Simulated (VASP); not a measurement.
# Cr (Chromium): cell size against the level of theory

Which functional gives the lattice of Cr (Chromium) as experiment finds it, and is a dearer one worth its cost? The levels: LDA, PBEsol, PBE, r2SCAN, PBE + D3(BJ), r2SCAN + rVV10, SCAN and revPBE + D3(BJ). LASPH is on for some levels and off for others; the table marks which. The start is a cell from a database of measured crystal structures.

Main program and level: VASP 6.6.1; LDA, spin-polarised from a ferromagnetic start (one magnetic atom a cell); plane waves and PAW (Cr_pv), in the first sound run; inputs show where later runs differ.

## (1) The structure

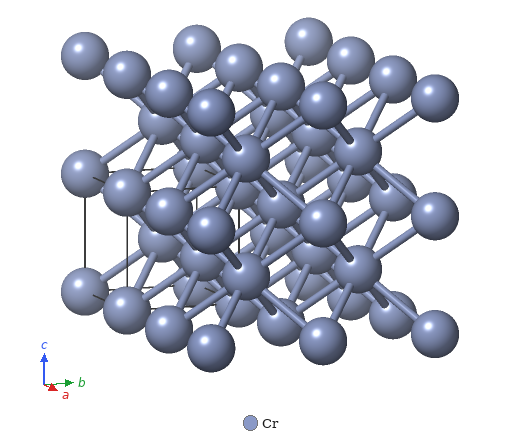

Start, viewed slightly off an axis; chromium light blue. 3×2×2 cells are drawn. This picture shows the conventional cell, with its axes. Some periodic images of atoms are drawn too.

## (2) Relaxation with LDA

The start need not lie at this functional's minimum. ISIF = 3 frees volume, shape and positions, and EDIFFG sets the threshold on forces and stress at which the search stops. LDA, the lowest rung, knows the local density alone.

File INCAR:

```
SYSTEM = Cr
PREC = Accurate
ENCUT = 520
EDIFF = 1E-06
NELM = 100
ISMEAR = -1
SIGMA = 0.05
LREAL = .FALSE.
ALGO = Normal
GGA = CA
NBANDS = 12
ISPIN = 2
MAGMOM = 3
LMAXMIX = 4
LORBIT = 11
LWAVE = .FALSE.
LCHARG = .FALSE.
KPAR = 2
IBRION = 2
NSW = 60
ISIF = 3
EDIFFG = -0.01
```

File POSCAR:

```
Cr
1.0
   -1.4419500000      1.4419500000      1.4419500000
    1.4419500000     -1.4419500000      1.4419500000
    1.4419500000      1.4419500000     -1.4419500000
Cr
1
Direct
    0.0000000000      0.0000000000      0.0000000000
```

File KPOINTS:

```
Automatic mesh
0
Gamma
11 11 11
0 0 0
```

The projector-augmented-wave data sets are Cr_pv (PBE family, release 64).

The run is started by

```console
$ mpirun -np 2 vasp_std
```

The program printed:

```text
[banner, memory and clock lines left out]
running    2 mpi-ranks, on    1 nodes
 distrk:  each k-point on    1 cores,    2 groups
 distr:  one band on    1 cores,    1 groups

 POSCAR found type information on POSCAR Cr
 POSCAR found :  1 types and       1 ions
|                                                                             |
|               ----> ADVICE to this user running VASP <----                  |
|                                                                             |
|     You enforced a specific xc type in the INCAR file but a different       |
|     [... a line on the potential file left out ...]
|     I HOPE YOU KNOW WHAT YOU ARE DOING!                                     |
|                                                                             |

 LDA part: xc-table for (Slater(with rela. corr.)+CA(PZ))
 , standard interpolation
 POSCAR, INCAR and KPOINTS ok, starting setup
 FFT: planning ... GRIDC
 FFT: planning ... GRID_SOFT
 FFT: planning ... GRID
 WAVECAR not read
 entering main loop
       N       E                     dE             d eps       ncg     rms          rms(c)
DAV:   1     0.820731272003E+02    0.82073E+02   -0.69136E+03  2736   0.114E+03
DAV:   2    -0.987026097644E+01   -0.91943E+02   -0.88393E+02  2748   0.297E+02
DAV:   3    -0.111503755236E+02   -0.12801E+01   -0.12608E+01  2988   0.419E+01
DAV:   4    -0.111569144850E+02   -0.65390E-02   -0.65384E-02  2904   0.302E+00
DAV:   5    -0.111569910681E+02   -0.76583E-04   -0.76582E-04  2908   0.301E-01    0.193E+01
DAV:   6    -0.105264973738E+02    0.63049E+00   -0.54619E+00  2804   0.378E+01    0.440E+00
DAV:   7    -0.105468224849E+02   -0.20325E-01   -0.13207E-01  2792   0.422E+00    0.225E+00
DAV:   8    -0.105454616304E+02    0.13609E-02   -0.52952E-03  2820   0.817E-01    0.945E-01
DAV:   9    -0.105391134519E+02    0.63482E-02   -0.29036E-03  2896   0.730E-01    0.162E-01
DAV:  10    -0.105394271064E+02   -0.31365E-03   -0.41812E-04  2820   0.174E-01    0.378E-02
DAV:  11    -0.105394414837E+02   -0.14377E-04   -0.12907E-05  2928   0.456E-02    0.152E-02
DAV:  12    -0.105394445516E+02   -0.30679E-05   -0.69249E-07  1896   0.102E-02    0.561E-03
DAV:  13    -0.105394447484E+02   -0.19672E-06   -0.65897E-08  1360   0.372E-03
   1 F= -.10539445E+02 E0= -.10534626E+02  d E =-.105394E+02  mag=    -0.0002
 curvature:   0.00 expect dE= 0.000E+00 dE for cont linesearch  0.000E+00
 trial: gam= 0.00000 g(F)=  0.102E-61 g(S)=  0.479E+00 ort = 0.000E+00 (trialstep = 0.100E+01)
 search vector abs. value=  0.479E+00
 bond charge predicted
       N       E                     dE             d eps       ncg     rms          rms(c)
DAV:   1    -0.225876536365E+02   -0.12048E+02   -0.16834E+02  2720   0.213E+02    0.451E+01
DAV:   2    -0.109779089347E+02    0.11610E+02   -0.19242E+01  2736   0.861E+01    0.970E+00
DAV:   3    -0.103962278130E+02    0.58168E+00   -0.67781E-01  2864   0.133E+01    0.746E+00
DAV:   4    -0.102713208070E+02    0.12491E+00   -0.10325E-01  2768   0.446E+00    0.138E+00
DAV:   5    -0.102682891857E+02    0.30316E-02   -0.65137E-03  2784   0.118E+00    0.265E-01
DAV:   6    -0.102676450766E+02    0.64411E-03   -0.12196E-03  2728   0.602E-01    0.166E-01
DAV:   7    -0.102675528532E+02    0.92223E-04   -0.19898E-04  2792   0.260E-01    0.821E-03
DAV:   8    -0.102675523050E+02    0.54816E-06   -0.10037E-06  2264   0.118E-02
   2 F= -.10267552E+02 E0= -.10262428E+02  d E =0.271892E+00  mag=    -0.0000
[...]
3 F= -.10632190E+02 E0= -.10627797E+02  d E =-.927455E-01  mag=     0.0000
[...]
4 F= -.10632583E+02 E0= -.10628209E+02  d E =-.931384E-01  mag=    -0.0000
[...]
5 F= -.10632571E+02 E0= -.10628204E+02  d E =-.931264E-01  mag=    -0.0000
[...]
6 F= -.10632549E+02 E0= -.10628170E+02  d E =0.224076E-04  mag=     0.0000
 trial-energy change:    0.000022  1 .order    0.000022   -0.000083    0.000127
 step:   0.3475(harm=  0.3475)  dis= 0.00000  next Energy=   -10.632588 (dE=-0.166E-04)
 bond charge predicted
       N       E                     dE             d eps       ncg     rms          rms(c)
DAV:   1    -0.106332958641E+02   -0.74697E-03   -0.10159E-02  2688   0.182E+00    0.238E-01
DAV:   2    -0.106326104961E+02    0.68537E-03   -0.16660E-03  2760   0.717E-01    0.409E-02
DAV:   3    -0.106325953445E+02    0.15152E-04   -0.91300E-06  2760   0.463E-02    0.230E-02
DAV:   4    -0.106325883986E+02    0.69459E-05   -0.52624E-06  2784   0.280E-02    0.207E-03
DAV:   5    -0.106325883381E+02    0.60495E-07   -0.83392E-08  1352   0.416E-03
   7 F= -.10632588E+02 E0= -.10628217E+02  d E =-.171981E-04  mag=    -0.0000
 curvature:  -0.17 expect dE=-0.343E-07 dE for cont linesearch -0.343E-07
 trial: gam= 0.00000 g(F)=  0.294E-61 g(S)=  0.197E-06 ort =-0.434E-05 (trialstep = 0.769E+00)
 search vector abs. value=  0.197E-06
 reached required accuracy - stopping structural energy minimisation
```

The job ended after 37 s (2 MPI ranks of AMD EPYC 7R43, shared host; peak memory 0.22 GiB; 72 s of CPU time).

Lines that name or quote the potential files are left out of all logs, and their timing lines are given in words.

OUTCAR, selected parts (step 2):

```text
ion  position               nearest neighbor table
   1  0.000  0.000  0.000-

  LATTYP: Found a body centered cubic cell.
 ALAT       =     2.8839000000

 Subroutine GETGRP returns: Found 48 space group operations
 (whereof 48 operations were pure point group operations)

The static configuration has the point symmetry O_h .

 Found     56 irreducible k-points:

   k-points           NKPTS =     56   k-points in BZ     NKDIM =     56   number of bands    NBANDS=     12

   dimension x,y,z NGX =    20 NGY =   20 NGZ =   20
   dimension x,y,z NGXF=    40 NGYF=   40 NGZF=   40

   ENCUT  =  520.0 eV  38.22 Ry    6.18 a.u.   4.64  4.64  4.64*2*pi/ulx,y,z

   NELECT =      12.0000    total number of electrons

 k-points in reciprocal lattice and weights: Automatic mesh
   0.00000000  0.00000000  0.00000000       0.001
   0.09090909  0.00000000  0.00000000       0.009
   0.18181818  0.00000000  0.00000000       0.009
   0.27272727  0.00000000  0.00000000       0.009
   0.36363636  0.00000000  0.00000000       0.009
   0.45454545  0.00000000  0.00000000       0.009
   0.09090909  0.09090909  0.00000000       0.018
   0.18181818  0.09090909 -0.00000000       0.036
   0.27272727  0.09090909  0.00000000       0.036
[...]
-0.45454545 -0.45454545  0.36363636       0.006
  -0.45454545  0.45454545  0.45454545       0.005

 average (electrostatic) potential at core
       1 -64.5925

 E-fermi :  11.4827

 spin component 1
 k-point     1 :       0.0000    0.0000    0.0000
  band No.  band energies     occupation
    ...
      3     -30.7178      1.00000
      4       3.5169      1.00000
      5      10.5099      1.00000
      6      10.5099      1.00000
      7      10.5099      1.00000
      8      12.6796      0.00000
      9      12.6796      0.00000
     10      18.5812      0.00000
     11      34.3480      0.00000
     12      34.3480      0.00000

 k-point     2 :       0.0909    0.0000    0.0000
  band No.  band energies     occupation
    ...
      3     -30.7185      1.00000
      4       3.8981      1.00000
      5      10.3585      1.00000
      6      10.4793      1.00000
      7      10.7774      1.00000
      8      12.5197      0.00000
      9      12.6909      0.00000
     10      18.5811      0.00000
     11      33.6177      0.00000
     12      34.2439      0.00000

 k-point     3 :       0.1818    0.0000    0.0000
  band No.  band energies     occupation
    ...
      2     -30.8233      1.00000
      3     -30.7206      1.00000
      4       4.9333      1.00000
      5       9.9695      1.00000
      6      10.3117      1.00000
      7      11.5320      0.27160
      8      12.3102      0.00000
      9      12.7361      0.00000
     10      18.5810      0.00000
     11      31.4946      0.00000
    ...

 k-point     4 :       0.2727    0.0000    0.0000
  band No.  band energies     occupation
    ...
      2     -30.9227      1.00000
      3     -30.7232      1.00000
      4       6.1818      1.00000
      5       9.4936      1.00000
      6      10.2358      1.00000
      7      12.3825      0.00000
      8      12.6210      0.00000
      9      12.8297      0.00000
     10      18.5810      0.00000
     11      28.3646      0.00000
    ...

 k-point     5 :       0.3636    0.0000    0.0000
  band No.  band energies     occupation
    ...
      2     -31.0130      1.00000
      3     -30.7258      1.00000
      4       6.7817      1.00000
      5       9.0848      1.00000
      6      11.1327      0.99909
      7      12.6175      0.00000
      8      12.9531      0.00000
      9      13.7599      0.00000
     10      18.5807      0.00000
     11      25.0495      0.00000
    ...

 k-point     6 :       0.4545    0.0000    0.0000
  band No.  band energies     occupation
      1     -31.8406      1.00000
      2     -31.0662      1.00000
      3     -30.7274      1.00000
      4       6.7780      1.00000
      5       8.8532      1.00000
      6      12.5101      0.00000
      7      12.8195      0.00000
      8      13.0455      0.00000
      9      14.5256      0.00000
     10      18.5801      0.00000
    ...

  Total       -0.0011670     -0.0011670     -0.0011670      0.0000000      0.0000000     -0.0000000
  in kB       -0.1721144     -0.1721144     -0.1721144      0.0000000      0.0000000     -0.0000000
  external PRESSURE =      -0.1721144 kB  Pullay stress =       0.0000000 kB

  energy-cutoff  :      520.00
  volume of cell :       10.86
      direct lattice vectors                 reciprocal lattice vectors
    -1.395192609  1.395192609  1.395192609     0.000000000  0.358373458  0.358373458
     1.395192609 -1.395192609  1.395192609     0.358373458  0.000000000  0.358373458
     1.395192609  1.395192609 -1.395192609     0.358373458  0.358373458  0.000000000

 POSITION                                       TOTAL-FORCE (eV/Angst)
 -----------------------------------------------------------------------------------
      0.00000      0.00000     -0.00000         0.000000     -0.000000      0.000000
 -----------------------------------------------------------------------------------
    total drift:                               -0.000000     -0.000000      0.000000

  FREE ENERGIE OF THE ION-ELECTRON SYSTEM (eV)
  ---------------------------------------------------
  free  energy   TOTEN  =       -10.6325883381 eV

  energy  without entropy=      -10.6238450167  energy(sigma->0) =      -10.62821668

 reached required accuracy - stopping structural energy minimisation

 total charge
# of ion       s       p       d       tot
------------------------------------------
    1        0.419   6.448   4.317  11.183

 magnetization (x)
# of ion       s       p       d       tot
------------------------------------------
    1        0.000  -0.000  -0.000  -0.000

[... 1 further part left out ...]
```

CONTCAR:

```
Cr
   1.00000000000000
    -1.3951926088549715    1.3951926088549715    1.3951926088549715
     1.3951926088549715   -1.3951926088549715    1.3951926088549715
     1.3951926088549715    1.3951926088549715   -1.3951926088549715
  Cr
     1
Direct
     0.0000000000000000    0.0000000000000000    0.0000000000000000
```

The moments of the start collapse, so the state is non-magnetic; other starts or orders were not tried. The k-mesh is coarse for a metal. The PAW data sets were made with PBE, though LDA sets exist; this is a small mismatch. After so large a change of volume the plane waves of the start cell no longer fit, so the final stress carries a basis-set error. The run keeps the 48 symmetry operations of its start, so it cannot find a distortion of lower symmetry.

The steps of the relaxation:

| step | energy less that of the first step (eV) | largest force (eV/Å) | pressure (GPa) | volume (Å³) |
| --- | --- | --- | --- | --- |
| 1 | 0.0000 | 0.0000 | -24.30 | 11.99 |
| 2 | 0.2719 | 0.0000 | 76.72 | 9.10 |
| 3 | -0.0927 | 0.0000 | -2.05 | 10.93 |
| 4 | -0.0931 | 0.0000 | -0.26 | 10.87 |
| 5 | -0.0931 | 0.0000 | 0.38 | 10.85 |
| 6 | -0.0931 | 0.0000 | -0.57 | 10.88 |
| 7 | -0.0931 | 0.0000 | -0.02 | 10.86 |

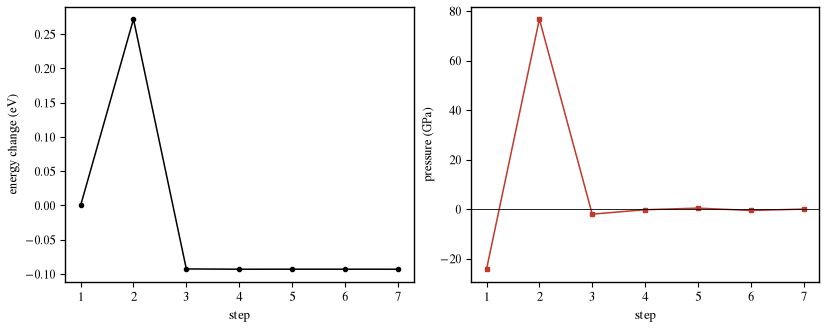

Energy and pressure along the relaxation.

| conventional cell, symmetrised | before | after | change |
| --- | --- | --- | --- |
| a (Å) | 2.884 | 2.790 | -3.2 % |
| b (Å) | 2.884 | 2.790 | -3.2 % |
| c (Å) | 2.884 | 2.790 | -3.2 % |
| volume (Å³/atom) | 11.99 | 10.86 | -9.4 % |

Final coordinates:

```cif
data_structure
_symmetry_space_group_name_H-M 'P 1'
_symmetry_Int_Tables_number 1
_cell_length_a 2.4165
_cell_length_b 2.4165
_cell_length_c 2.4165
_cell_angle_alpha 109.471
_cell_angle_beta 109.471
_cell_angle_gamma 109.471
_cell_volume 10.86
loop_
_atom_site_label
_atom_site_type_symbol
_atom_site_fract_x
_atom_site_fract_y
_atom_site_fract_z
_atom_site_occupancy
Cr1 Cr 0.00000 0.00000 0.00000 1
```

This step gave:

| Item | Value |
| --- | --- |
| electrons | 12 |
| bands | 12 |
| irreducible k-points | 56 |
| symmetry operations | 48 |
| free energy (TOTEN) | -10.63 eV |
| energy at zero smearing | -10.63 eV |
| Fermi energy | 11.48 eV |
| pressure | -0.01721 GPa |
| metallic | yes |
| SCF cycles over all ionic steps | 49 |

The spin moment in the PAW sphere vanishes on all atoms.

It ends with forces that vanish by symmetry and a pressure of -0.02 GPa. The volume lies -9.4 % from that of the database's start, which holds the thermal and zero-point expansion of its experiment. LDA is known to overbind. The conventional cell has a = 2.790 Å.

[end of part 1 of 3]

[Lines on the potential files, build, host, timing and source positions are cut from VASP's logs without a mark.]

[Logs are printed without paths, hosts, clocks, repeated set-up lines and the standing remarks that a program may print on its own settings, such as how far it seeks lower states.]

[Hosts, paths, dates, database ids (printed as entryN), source tags and the programs' standing remarks are cut or masked in the printed files.]

[A measured line is paired with the nearest computed mode of its activity, which favours agreement.]

[In band tables of VASP the shares of atoms and orbitals are scaled to a sum of 1 inside the atoms' spheres.]
